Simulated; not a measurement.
# ZnO: does the functional matter for S of electrons?

Zincite (ZnO) in the hexagonal space group P6₃mc; a = 3.249 Å and c = 5.206 Å. The same cell, computed in the unnamed code with LDA, PBE and PBEsol; rigid bands, constant relaxation time.

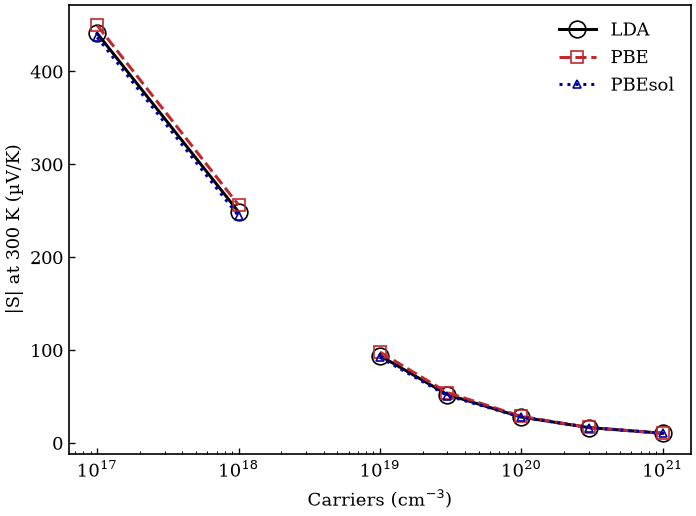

| functional | gap (eV) | |S| at 10²⁰ cm⁻³ (µV/K) |
| --- | --- | --- |
| LDA | 0.73 | 28 |
| PBE | 0.80 | 29 |
| PBEsol | 0.70 | 28 |

At 10²⁰ cm⁻³ the functionals agree on |S| of electrons to within 2 µV/K. Points that the mesh of k-points doesn't resolve are missing.

Measured cost of this study's runs, whether or not they are used above (ZnO, 4 atoms), all on 4 threads of Arm Neoverse V2, shared host:

| program | run | level | k-mesh | cutoff | dense mesh | wall time |
| --- | --- | --- | --- | --- | --- | --- |
| unnamed code | SCF | LDA | 6×6×4 | 420 eV | – | 0.65 s |
| unnamed code | relaxation of atoms | LDA | 9×9×6 | 420 eV | – | 5.2 s |
| unnamed code | SCF, dense-mesh levels and bands, from a saved state | LDA | 9×9×6 | 420 eV | 24×24×12 | 10 s |
| unnamed code | SCF and states at listed k-points, from a saved state | LDA | 9×9×6 | 420 eV | – | 3.4 s |
| unnamed code | SCF | PBE, spin-orbit | 9×9×6 | 420 eV | – | 7.5 s |
| unnamed code | SCF, dense-mesh levels and bands, from a saved state | PBE, spin-orbit | 9×9×6 | 420 eV | 18×18×10 | 40 s |
| unnamed code | SCF and states at listed k-points, from a saved state | PBE, spin-orbit | 9×9×6 | 420 eV | – | 21 s |
| BoltzTraP2 | BoltzTraP2 interpolation and integration | PBE, spin-orbit | – | – | 18×18×10 | 4.6 s |
| unnamed code | SCF | PBE | 9×9×6 | 420 eV | – | 1.4 s |
| unnamed code | SCF, dense-mesh levels and bands, from a saved state | PBE | 9×9×6 | 420 eV | 24×24×12 | 11 s |
| unnamed code | SCF and states at listed k-points, from a saved state | PBE | 9×9×6 | 420 eV | – | 3.5 s |
| unnamed code | SCF | PBEsol | 9×9×6 | 420 eV | – | 1.4 s |
| unnamed code | SCF, dense-mesh levels and bands, from a saved state | PBEsol | 9×9×6 | 420 eV | 24×24×12 | 10 s |
| unnamed code | SCF and states at listed k-points, from a saved state | PBEsol | 9×9×6 | 420 eV | – | 3.4 s |
